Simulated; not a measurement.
# LiY₄Ag₄O₁₂: what the fields show

The calculation's input:

```
crystal:
  lattice:
    - [6.1770098329, 0.0, 0.0]
    - [0.0, 6.964862, 0.0]
    - [-2.1457415714, 0.0, 6.882377997]
  atoms:
    - { symbol: Li, position: [0.812249, 0.0, 0.218543] }
    - { symbol: "Y", position: [0.042255, 0.5, 0.119651] }
    - { symbol: "Y", position: [0.441439, 0.0, 0.450112] }
    - { symbol: "Y", position: [0.572313, 0.5, 0.557109] }
    - { symbol: "Y", position: [0.975542, 0.0, 0.867487] }
    - { symbol: Ag, position: [0.01791, 0.259509, 0.513769] }
    - { symbol: Ag, position: [0.510012, 0.252365, 0.998529] }
    - { symbol: Ag, position: [0.510012, 0.747635, 0.998529] }
    - { symbol: Ag, position: [0.01791, 0.740491, 0.513769] }
    - { symbol: O, position: [0.734418, 0.198145, 0.613757] }
    - { symbol: O, position: [0.174637, 0.285793, 0.933628] }
    - { symbol: O, position: [0.848993, 0.792831, 0.069529] }
    - { symbol: O, position: [0.282886, 0.69831, 0.388202] }
    - { symbol: O, position: [0.282886, 0.30169, 0.388202] }
    - { symbol: O, position: [0.848993, 0.207169, 0.069529] }
    - { symbol: O, position: [0.174637, 0.714207, 0.933628] }
    - { symbol: O, position: [0.734418, 0.801855, 0.613757] }
    - { symbol: O, position: [0.179852, 0.0, 0.623834] }
    - { symbol: O, position: [0.580799, 0.5, 0.873255] }
    - { symbol: O, position: [0.480407, 0.0, 0.146006] }
    - { symbol: O, position: [0.836955, 0.5, 0.379177] }
kpoints:
  mp_grid: { grid: [6, 5, 5] }
scf:
  occupations: { method: fermi_dirac, width: 0.05 }
hamiltonian:
  xc: r2scan
  pseudopotentials: { kind: paw }
output:
  forces: true
  stress: true
  populations: true
  efg:
    quadrupole_moments_barn: { Li: -0.0401, O: -0.02558 }
    contact_densities: true
  write_density: true
  write_potential: true
  elf: true
  volumetric_format: npy
```

Run with:

```sh
dft run input.yaml --threads 2 --pin off --max-ram 5120MiB --backend cpu --events-out ev --progress --plain --runs-dir out
```

Below, planes, directions and counts refer to the conventional cell (a = 6.18 Å, b = 6.96 Å, c = 7.21 Å, α = 90.00°, β = 107.32°, γ = 90.00°).

Space group Pm; a structure from a database of computed crystals, not necessarily the ambient phase; not relaxed (largest force 0.4 eV/Å); computed pressure about −5 GPa in this cell; computed without spin polarisation.

Theory: DFT, r2SCAN, plane-wave PAW, default files, scalar-relativistic.

Core electrons are frozen (PAW), and the valence fields are smoothed inside the atomic spheres.

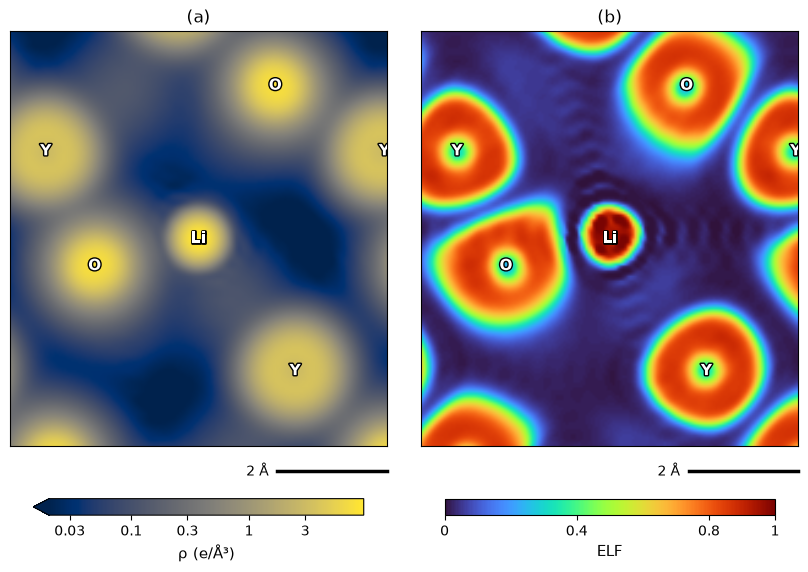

Figure 1. (a) valence charge density (pseudo); (b) electron localisation function on the (010) plane of the conventional cell.

What does the map show?

The section cuts through Li, Y and O sites.
Y–O (2.28 Å): ρ is about 0.42 e/Å³ halfway; the ELF peaks at about 0.85 in the valence shell of O, 0.6 Å from its nucleus, and drops to about 0.10 between the two atoms: no localised pair shows between them.
Li–O (1.96 Å): ρ is about 0.38 e/Å³ halfway; the ELF peaks at about 0.85 in the valence shell of O, 0.8 Å from its nucleus, and is about 0.55 at the midpoint.

Between the atoms the lowest density in this plane is 0.01 e/Å³.
The features right at Li and Y lie inside the PAW spheres, where the map follows smoothed inner orbitals and isn't to be read closely.

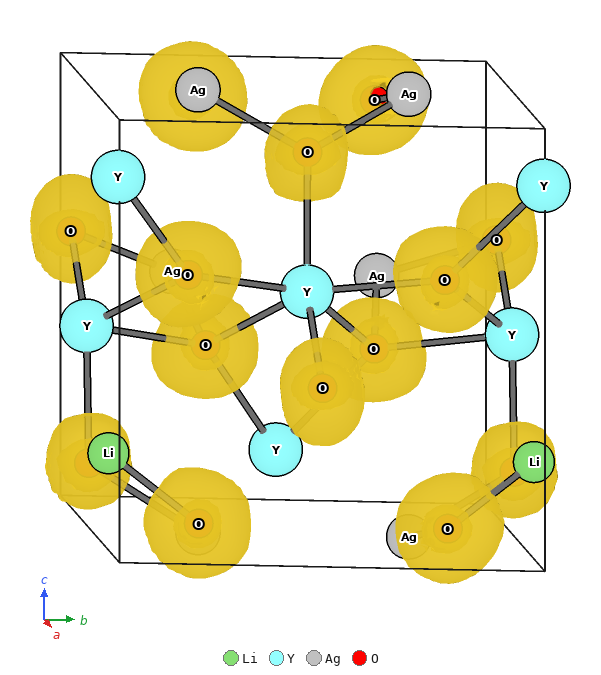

Figure 2. Isosurface of the ELF at 0.75 (yellow), seen at an oblique angle. Only the valence region is drawn (cores and ρ < 0.01 e/Å³ removed). Sticks mark near contacts.

Identify the bonds, lone pairs and shells in this picture.

The surface consists of twelve regions wrapped around O (the valence shell of each), counted in one cell of 21 atoms. Any copies at cell faces, edges or corners count once. Profiles from the grid: Li–O (1.85 Å): the ELF peaks at about 0.85 in the valence shell of O, 0.6 Å from its nucleus, and is about 0.60 at the midpoint. Ag–O (2.00 Å): the ELF peaks at about 0.75 in the valence shell of O, 0.6 Å from its nucleus, and is about 0.20 at the midpoint: no shared electron pair shows on this line.

Does the calculation give a band gap?

It is metallic or semimetallic at this level of theory: no gap opens.

The run behind this (21 atoms in its input) needed 12 min (wall time) on 2 threads of Arm Neoverse N1, with a peak memory of 2.1 GiB. The host was shared with other jobs. The program was a development build.
